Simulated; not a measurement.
CH6BNSi: molecular dynamics (part 1 of 2)

- system: CH6BNSi, SMILES B1NC[SiH2]1
- method: UKS PBE-d3bjatm/def2-SVP

The geometry comes from this level: PBE0-D4/def2-TZVP. Figures and captions count atoms from 1; the log counts them from 0 in places.

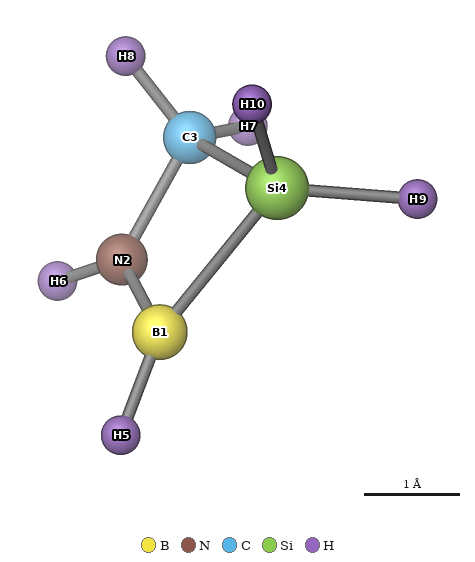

Figure 1. The starting structure (ball-and-stick view, seen at a tilt; atoms are numbered from 1 in the order of the input).

Results in brief:

| quantity | value |
| --- | --- |
| outcome | finished |
| mean temperature over the second half | 251 K |
| trajectory | 30 steps, 15 fs |
| ensemble | nve |
| temperature in the input | 500 K |
| time step | 0.5 fs |
| potential energy (last step) | −11164.8726 eV |
| mean-field energy (last step) | −11164.6743 eV |
| dispersion energy (last step) | −0.1983 eV |
| SCF solution under orbital rotations (last step) | stable |
| largest force (length of the vector) (last step) | 2.017 eV/Å |
| dipole moment (last step) | 1.82 D |
| hardware | 2 threads of Arm Neoverse V1, 23 GiB of memory available, shared host |
| wall time | 74 s (CPU time 2.4 min) |
| peak memory | 0.14 GiB |

Notes:

So short a trajectory is not equilibrated.

Input file:
```yaml
crystal:
  periodic: [false, false, false]
  atoms:
    - {symbol: B, position_ang: [-1.159632, 0.512928, -0.559158]}
    - {symbol: N, position_ang: [-0.899987, -0.698655, 0.078796]}
    - {symbol: C, position_ang: [0.507294, -0.777289, 0.497342]}
    - {symbol: Si, position_ang: [0.776887, 0.975733, -0.250732]}
    - {symbol: H, position_ang: [-2.213351, 0.851056, -1.003307]}
    - {symbol: H, position_ang: [-1.533807, -1.465788, 0.266244]}
    - {symbol: H, position_ang: [0.618692, -0.868987, 1.581345]}
    - {symbol: H, position_ang: [1.042784, -1.601427, 0.017839]}
    - {symbol: H, position_ang: [1.185091, 2.006327, 0.745394]}
    - {symbol: H, position_ang: [1.759130, 1.014901, -1.370864]}
basis:
  gaussian: {orbitals: def2-SVP}
magnetization: {spin_polarized: true, initial_magnetization: 0}
hamiltonian: {xc: {name: PBE}, dispersion: d3bjatm}
md: {timestep: 0.5 fs, n_steps: 30, ensemble: nve, temperature: 500, initial_velocities: maxwell_boltzmann, seed: 993}
```

Command:
```bash
dft run in.yaml --threads 2 --pin off --events-out ev --progress --plain --max-ram 4352MiB
```

Output:
```
Functional definition: PBE
  name "PBE"
  cite "Perdew, Burke & Ernzerhof, Phys. Rev. Lett. 77, 3865 (1996) doi:10.1103/PhysRevLett.77.3865"
  parent pbe
  parameter kappa = 0.804
  parameter beta = 0.06672455060314922
  exchange = pbe_x(kappa = kappa, mu = beta*pi^2/3)
  correlation = pbe_c(beta = beta)
1028 factors; their error is unknown
mean field evaluation 1: about -11156.5394 eV, gradient 4.1e1 eV
mean field evaluation 2: about -11127.0079 eV, gradient 8.3e1 eV
mean field evaluation 4: about -11164.7652 eV, gradient 7.0e0 eV
mean field evaluation 8: about -11165.0039 eV, gradient 1.1e-1 eV
mean field evaluation 16: about -11164.9360 eV, gradient 6.0e-5 eV
mean field -11164.93598333 eV, -410.3038295218 hartree, gradient 1.2e-5 eV, S^2 0.000000; 0 other end points of the search recorded, 0 dependent functions left out
the calculation of the forces begins
reference -11164.93601880 eV, -410.3038308254 hartree; 19, 19 occupied and 71, 71 virtual orbitals, 1028 factors
md step     0: t =     0.00 fs  T =   500.0 K  F+E_penalty+E_count = -11165.13599482 eV  E_kin = 0.517040 eV  conserved = -11164.61895482 eV  (30 SCF iters)
these checks for a lower state are left out or cut short: starts, cluster_reference, orbital_swaps, neighbouring_geometries, increment
1028 factors; their error is unknown
mean field -11164.92405389 eV, -410.3033911230 hartree, gradient 1.9e-5 eV, S^2 0.000000; 0 other end points of the search recorded, 0 dependent functions left out
the calculation of the forces begins
reference -11164.92408933 eV, -410.3033924255 hartree; 19, 19 occupied and 71, 71 virtual orbitals, 1028 factors
md step     1: t =     0.50 fs  T =   488.7 K  F+E_penalty+E_count = -11165.12410084 eV  E_kin = 0.505388 eV  conserved = -11164.61871332 eV  (32 SCF iters)
[... from here on the SCF iterations and repeated set-up lines of each step are left out, up to the last step ...]
md step     2: t =     1.00 fs  T =   452.8 K  F+E_penalty+E_count = -11165.08620805 eV  E_kin = 0.468184 eV  conserved = -11164.61802423 eV  (32 SCF iters)
md step     3: t =     1.50 fs  T =   401.6 K  F+E_penalty+E_count = -11165.03251479 eV  E_kin = 0.415327 eV  conserved = -11164.61718762 eV  (32 SCF iters)
md step     4: t =     2.00 fs  T =   347.4 K  F+E_penalty+E_count = -11164.97570072 eV  E_kin = 0.359201 eV  conserved = -11164.61649957 eV  (32 SCF iters)
md step     5: t =     2.50 fs  T =   300.1 K  F+E_penalty+E_count = -11164.92640525 eV  E_kin = 0.310279 eV  conserved = -11164.61612619 eV  (32 SCF iters)
md step     6: t =     3.00 fs  T =   265.5 K  F+E_penalty+E_count = -11164.89057493 eV  E_kin = 0.274504 eV  conserved = -11164.61607117 eV  (32 SCF iters)
md step     7: t =     3.50 fs  T =   244.7 K  F+E_penalty+E_count = -11164.86923744 eV  E_kin = 0.253005 eV  conserved = -11164.61623261 eV  (32 SCF iters)
md step     8: t =     4.00 fs  T =   235.4 K  F+E_penalty+E_count = -11164.85991981 eV  E_kin = 0.243426 eV  conserved = -11164.61649368 eV  (32 SCF iters)
md step     9: t =     4.50 fs  T =   233.7 K  F+E_penalty+E_count = -11164.85841136 eV  E_kin = 0.241631 eV  conserved = -11164.61678004 eV  (33 SCF iters)
md step    10: t =     5.00 fs  T =   234.9 K  F+E_penalty+E_count = -11164.86000145 eV  E_kin = 0.242942 eV  conserved = -11164.61705994 eV  (32 SCF iters)
md step    11: t =     5.50 fs  T =   234.8 K  F+E_penalty+E_count = -11164.86011600 eV  E_kin = 0.242803 eV  conserved = -11164.61731300 eV  (32 SCF iters)
md step    12: t =     6.00 fs  T =   229.5 K  F+E_penalty+E_count = -11164.85479954 eV  E_kin = 0.237309 eV  conserved = -11164.61749057 eV  (32 SCF iters)
md step    13: t =     6.50 fs  T =   216.7 K  F+E_penalty+E_count = -11164.84157012 eV  E_kin = 0.224066 eV  conserved = -11164.61750395 eV  (32 SCF iters)
md step    14: t =     7.00 fs  T =   196.8 K  F+E_penalty+E_count = -11164.82077566 eV  E_kin = 0.203516 eV  conserved = -11164.61725966 eV  (33 SCF iters)
md step    15: t =     7.50 fs  T =   174.2 K  F+E_penalty+E_count = -11164.79687591 eV  E_kin = 0.180131 eV  conserved = -11164.61674517 eV  (33 SCF iters)
md step    16: t =     8.00 fs  T =   156.9 K  F+E_penalty+E_count = -11164.77838109 eV  E_kin = 0.162262 eV  conserved = -11164.61611890 eV  (32 SCF iters)
md step    17: t =     8.50 fs  T =   154.3 K  F+E_penalty+E_count = -11164.77522501 eV  E_kin = 0.159524 eV  conserved = -11164.61570111 eV  (33 SCF iters)
md step    18: t =     9.00 fs  T =   172.2 K  F+E_penalty+E_count = -11164.79385537 eV  E_kin = 0.178055 eV  conserved = -11164.61580073 eV  (33 SCF iters)
md step    19: t =     9.50 fs  T =   209.1 K  F+E_penalty+E_count = -11164.83269729 eV  E_kin = 0.216234 eV  conserved = -11164.61646316 eV  (32 SCF iters)
md step    20: t =    10.00 fs  T =   255.5 K  F+E_penalty+E_count = -11164.88156448 eV  E_kin = 0.264174 eV  conserved = -11164.61739005 eV  (32 SCF iters)
md step    21: t =    10.50 fs  T =   297.8 K  F+E_penalty+E_count = -11164.92612088 eV  E_kin = 0.307990 eV  conserved = -11164.61813065 eV  (32 SCF iters)
md step    22: t =    11.00 fs  T =   325.1 K  F+E_penalty+E_count = -11164.95459994 eV  E_kin = 0.336218 eV  conserved = -11164.61838166 eV  (32 SCF iters)
md step    23: t =    11.50 fs  T =   333.0 K  F+E_penalty+E_count = -11164.96247762 eV  E_kin = 0.344344 eV  conserved = -11164.61813320 eV  (32 SCF iters)
md step    24: t =    12.00 fs  T =   324.2 K  F+E_penalty+E_count = -11164.95283286 eV  E_kin = 0.335225 eV  conserved = -11164.61760792 eV  (32 SCF iters)
md step    25: t =    12.50 fs  T =   305.7 K  F+E_penalty+E_count = -11164.93319239 eV  E_kin = 0.316109 eV  conserved = -11164.61708338 eV  (32 SCF iters)
md step    26: t =    13.00 fs  T =   285.0 K  F+E_penalty+E_count = -11164.91141562 eV  E_kin = 0.294680 eV  conserved = -11164.61673570 eV  (32 SCF iters)
md step    27: t =    13.50 fs  T =   267.3 K  F+E_penalty+E_count = -11164.89294768 eV  E_kin = 0.276358 eV  conserved = -11164.61658971 eV  (32 SCF iters)
md step    28: t =    14.00 fs  T =   255.0 K  F+E_penalty+E_count = -11164.88025392 eV  E_kin = 0.263677 eV  conserved = -11164.61657666 eV  (32 SCF iters)
md step    29: t =    14.50 fs  T =   248.6 K  F+E_penalty+E_count = -11164.87368918 eV  E_kin = 0.257066 eV  conserved = -11164.61662341 eV  (32 SCF iters)
these checks for a lower state are left out or cut short: starts, cluster_reference, orbital_swaps, neighbouring_geometries, increment
1028 factors; their error is unknown
mean field -11164.67426656 eV, -410.2942116081 hartree, gradient 2.0e-5 eV, S^2 0.000000; 0 other end points of the search recorded, 0 dependent functions left out
the calculation of the forces begins
reference -11164.67430185 eV, -410.2942129048 hartree; 19, 19 occupied and 71, 71 virtual orbitals, 1028 factors
1028 factors; their error is unknown
mean field evaluation 256: about -11164.4850 eV, gradient 7.2e0 eV
mean field -11164.67426656 eV, -410.2942116081 hartree, gradient 2.3e-5 eV, S^2 0.000000; 1 other end points of the search recorded, 0 dependent functions left out
the calculation of the forces begins
reference -11164.67430185 eV, -410.2942129048 hartree; 19, 19 occupied and 71, 71 virtual orbitals, 1028 factors
md step    30: t =    15.00 fs  T =   247.4 K  F+E_penalty+E_count = -11164.87253155 eV  E_kin = 0.255831 eV  conserved = -11164.61670102 eV  (32 SCF iters)
```

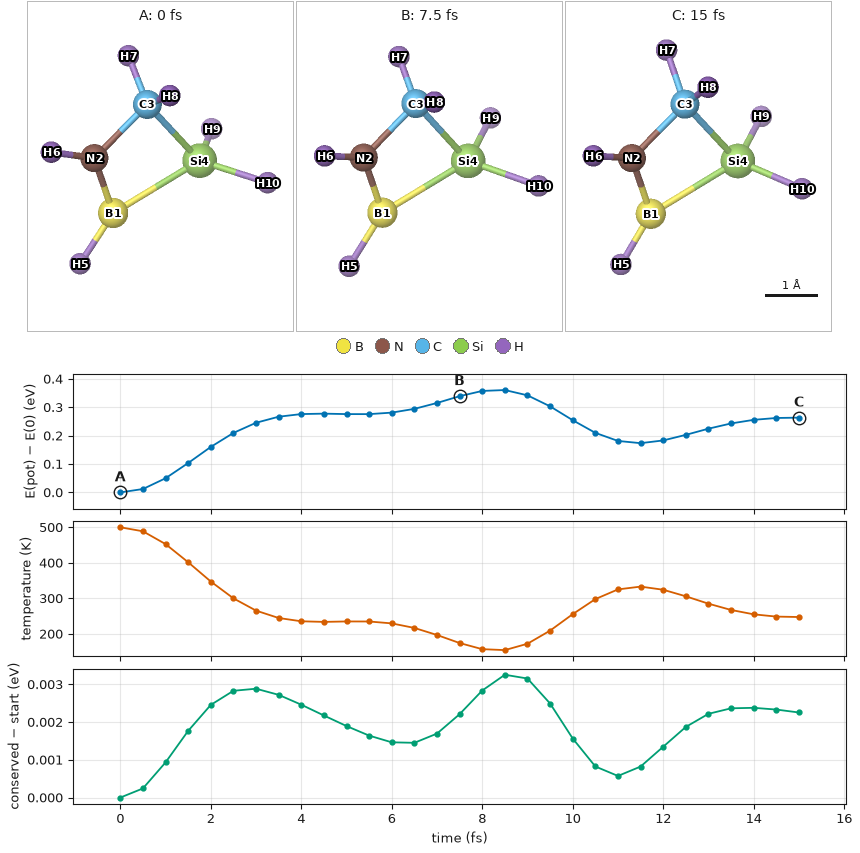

Figure 2. Frames of the molecular dynamics (ball-and-stick, seen at a tilt) above the curves, on which the letters mark them. The trajectory kept here has 31 frames over 15 fs. The temperature starts at 500 K, ranges from 154 to 500 K and averages 251 K over the second half. The potential energy ends 0.263 eV above its first value. The conserved quantity stays within 0.0033 eV. After an unweighted best fit of the last frame on the first, the root-mean-square displacement is 0.15 Å, and H9 has moved furthest (0.29 Å).

```
Total energy: -11164.87256683 eV, -410.3014990086 hartree
Atom 0 at    -1.174755     0.524669    -0.566561 Å, force     1.186384    -0.648576     1.130022 eV/Å
Atom 1 at    -0.905854    -0.713492     0.078326 Å, force    -0.101200    -0.598974    -0.508630 eV/Å
Atom 2 at     0.502559    -0.777050     0.511267 Å, force     0.735957    -0.288222     1.856215 eV/Å
Atom 3 at     0.772137     0.990544    -0.252685 Å, force     0.109931    -0.410737     0.344622 eV/Å
Atom 4 at    -2.174329     0.876515    -1.039606 Å, force    -1.145788     0.309993    -0.552592 eV/Å
Atom 5 at    -1.483421    -1.583036     0.099273 Å, force     0.126591     0.611708     0.137906 eV/Å
Atom 6 at     0.670048    -0.875364     1.685117 Å, force    -0.626488     0.454528    -1.677753 eV/Å
Atom 7 at     1.129254    -1.635751     0.163671 Å, force    -0.448797     0.085066    -0.504154 eV/Å
Atom 8 at     1.504257     1.805440     0.750928 Å, force    -0.125384     0.597795     0.240261 eV/Å
Atom 9 at     1.645218     1.013034    -1.448317 Å, force     0.288794    -0.112582    -0.465896 eV/Å
Dipole moment:    -0.091356    -0.356046     0.087845 e Å
```

Trajectory as extended XYZ (Å, eV, eV/Å), 31 frames, from step=0 to step=30:
```
10
Properties=species:S:1:pos:R:3:forces:R:3 step=0 time_fs=0.0 energy=-11165.13600 temperature=500.0
B    -1.1596    0.5129   -0.5592    0.1821   0.2543  -0.0698
N    -0.9000   -0.6987    0.0788    0.2262   0.0323   0.0463
C     0.5073   -0.7773    0.4973   -0.2083   0.1374  -0.1207
Si    0.7769    0.9757   -0.2507   -0.0623   0.2686  -0.1428
H    -2.2134    0.8511   -1.0033   -0.4219   0.1549  -0.1870
H    -1.5338   -1.4658    0.2662   -0.4505  -0.5350   0.1285
H     0.6187   -0.8690    1.5813    0.0980  -0.0625   0.5858
H     1.0428   -1.6014    0.0178    0.3203  -0.4466  -0.2340
H     1.1851    2.0063    0.7454    0.0974   0.2033   0.2210
H     1.7591    1.0149   -1.3709    0.2189  -0.0066  -0.2273
10
Properties=species:S:1:pos:R:3:forces:R:3 step=1 time_fs=0.5 energy=-11165.12410 temperature=488.7
B    -1.1599    0.5114   -0.5599    0.4395   0.2265   0.0687
N    -0.8981   -0.6984    0.0786   -0.0709  -0.1666   0.0982
C     0.5075   -0.7762    0.4975   -0.3673   0.3526   0.6152
Si    0.7755    0.9755   -0.2504    0.1081   0.2810  -0.3125
H    -2.2013    0.8532   -0.9968   -0.7019   0.2297  -0.3189
H    -1.5356   -1.4748    0.2554   -0.2394  -0.2915   0.0909
H     0.6190   -0.8589    1.6030    0.0649  -0.0765  -0.0961
H     1.0191   -1.5943    0.0086    0.6087  -0.7601  -0.3065
H     1.2048    1.9950    0.7456    0.0805   0.2366   0.2456
H     1.7648    1.0206   -1.3801    0.0778  -0.0318  -0.0846
10
Properties=species:S:1:pos:R:3:forces:R:3 step=2 time_fs=1.0 energy=-11165.08621 temperature=452.8
B    -1.1601    0.5100   -0.5606    0.6623   0.2041   0.1928
N    -0.8962   -0.6981    0.0785   -0.3843  -0.3842   0.1483
C     0.5075   -0.7751    0.4979   -0.4857   0.5236   1.2390
Si    0.7742    0.9754   -0.2501    0.2810   0.3064  -0.4619
H    -2.1910    0.8560   -0.9910   -0.9485   0.2967  -0.4358
H    -1.5380   -1.4845    0.2448   -0.0128  -0.0254   0.0559
H     0.6194   -0.8490    1.6245    0.0384  -0.1050  -0.6959
H     0.9969   -1.5890   -0.0014    0.8504  -1.0147  -0.3518
H     1.2248    1.9843    0.7463    0.0582   0.2557   0.2558
H     1.7706    1.0261   -1.3895   -0.0590  -0.0572   0.0535
10
Properties=species:S:1:pos:R:3:forces:R:3 step=3 time_fs=1.5 energy=-11165.03252 temperature=401.6
B    -1.1601    0.5085   -0.5612    0.8255   0.1963   0.2917
N    -0.8943   -0.6980    0.0784   -0.6875  -0.5917   0.1902
C     0.5075   -0.7738    0.4984   -0.5445   0.6091   1.6990
Si    0.7728    0.9753   -0.2499    0.4529   0.3443  -0.5850
H    -2.1829    0.8594   -0.9863   -1.1365   0.3466  -0.5272
H    -1.5403   -1.4942    0.2343    0.2035   0.2321   0.0299
H     0.6199   -0.8393    1.6442    0.0191  -0.1447  -1.1852
H     0.9767   -1.5861   -0.0122    1.0240  -1.1702  -0.3463
H     1.2449    1.9741    0.7477    0.0299   0.2606   0.2513
H     1.7764    1.0316   -1.3988   -0.1864  -0.0824   0.1816
10
Properties=species:S:1:pos:R:3:forces:R:3 step=4 time_fs=2.0 energy=-11164.97570 temperature=347.4
B    -1.1599    0.5072   -0.5618    0.9081   0.2112   0.3565
N    -0.8926   -0.6979    0.0783   -0.9595  -0.7671   0.2199
C     0.5074   -0.7724    0.4993   -0.5341   0.5807   1.9710
Si    0.7715    0.9751   -0.2497    0.6213   0.3934  -0.6785
H    -2.1775    0.8637   -0.9829   -1.2449   0.3711  -0.5843
H    -1.5422   -1.5034    0.2238    0.3898   0.4567   0.0165
H     0.6205   -0.8300    1.6612    0.0063  -0.1913  -1.5562
H     0.9589   -1.5860   -0.0238    1.1191  -1.2001  -0.2726
H     1.2650    1.9646    0.7496   -0.0051   0.2523   0.2324
H     1.7816    1.0368   -1.4077   -0.3009  -0.1068   0.2956
10
Properties=species:S:1:pos:R:3:forces:R:3 step=5 time_fs=2.5 energy=-11164.92641 temperature=300.1
B    -1.1596    0.5058   -0.5623    0.8976   0.2545   0.3821
N    -0.8910   -0.6980    0.0782   -1.1858  -0.8960   0.2362
C     0.5072   -0.7709    0.5007   -0.4586   0.4326   2.0545
Si    0.7703    0.9751   -0.2496    0.7839   0.4516  -0.7416
H    -2.1752    0.8688   -0.9808   -1.2608   0.3639  -0.6019
H    -1.5432   -1.5115    0.2135    0.5329   0.6318   0.0163
H     0.6211   -0.8211    1.6744   -0.0013  -0.2408  -1.8126
H     0.9438   -1.5888   -0.0361    1.1387  -1.1003  -0.1263
H     1.2852    1.9557    0.7521   -0.0467   0.2326   0.2005
H     1.7862    1.0418   -1.4158   -0.4000  -0.1300   0.3928
10
Properties=species:S:1:pos:R:3:forces:R:3 step=6 time_fs=3.0 energy=-11164.89057 temperature=265.5
B    -1.1590    0.5046   -0.5628    0.7935   0.3278   0.3686
N    -0.8897   -0.6982    0.0782   -1.3571  -0.9700   0.2391
C     0.5069   -0.7693    0.5024   -0.3342   0.1835   1.9680
Si    0.7691    0.9750   -0.2495    0.9387   0.5156  -0.7751
H    -2.1758    0.8749   -0.9802   -1.1827   0.3230  -0.5795
H    -1.5429   -1.5181    0.2031    0.6252   0.7474   0.0286
H     0.6216   -0.8129    1.6833   -0.0046  -0.2901  -1.9613
H     0.9315   -1.5942   -0.0487    1.0975  -0.8897   0.0821
H     1.3052    1.9474    0.7551   -0.0941   0.2039   0.1577
H     1.7897    1.0465   -1.4231   -0.4823  -0.1516   0.4717
10
Properties=species:S:1:pos:R:3:forces:R:3 step=7 time_fs=3.5 energy=-11164.86924 temperature=244.7
B    -1.1583    0.5034   -0.5631    0.6072   0.4277   0.3210
N    -0.8885   -0.6986    0.0783   -1.4678  -0.9845   0.2295
C     0.5065   -0.7677    0.5045   -0.1834  -0.1309   1.7401
Si    0.7680    0.9751   -0.2495    1.0833   0.5820  -0.7809
H    -2.1793    0.8817   -0.9810   -1.0213   0.2509  -0.5216
H    -1.5411   -1.5229    0.1928    0.6631   0.7979   0.0515
H     0.6222   -0.8053    1.6875   -0.0039  -0.3371  -2.0082
H     0.9218   -1.6018   -0.0611    1.0162  -0.6038   0.3302
H     1.3250    1.9395    0.7585   -0.1464   0.1691   0.1068
H     1.7922    1.0509   -1.4291   -0.5469  -0.1712   0.5316
10
Properties=species:S:1:pos:R:3:forces:R:3 step=8 time_fs=4.0 energy=-11164.85992 temperature=235.4
B    -1.1574    0.5023   -0.5634    0.3594   0.5465   0.2484
N    -0.8877   -0.6991    0.0784   -1.5150  -0.9371   0.2090
C     0.5061   -0.7661    0.5070   -0.0291  -0.4695   1.4003
Si    0.7670    0.9751   -0.2496    1.2152   0.6469  -0.7619
H    -2.1852    0.8891   -0.9830   -0.7963   0.1539  -0.4364
H    -1.5377   -1.5257    0.1827    0.6455   0.7809   0.0828
H     0.6228   -0.7985    1.6868    0.0010  -0.3805  -1.9557
H     0.9145   -1.6107   -0.0727    0.9151  -0.2834   0.5908
H     1.3444    1.9320    0.7621   -0.2022   0.1309   0.0507
H     1.7933    1.0548   -1.4340   -0.5937  -0.1887   0.5719
```
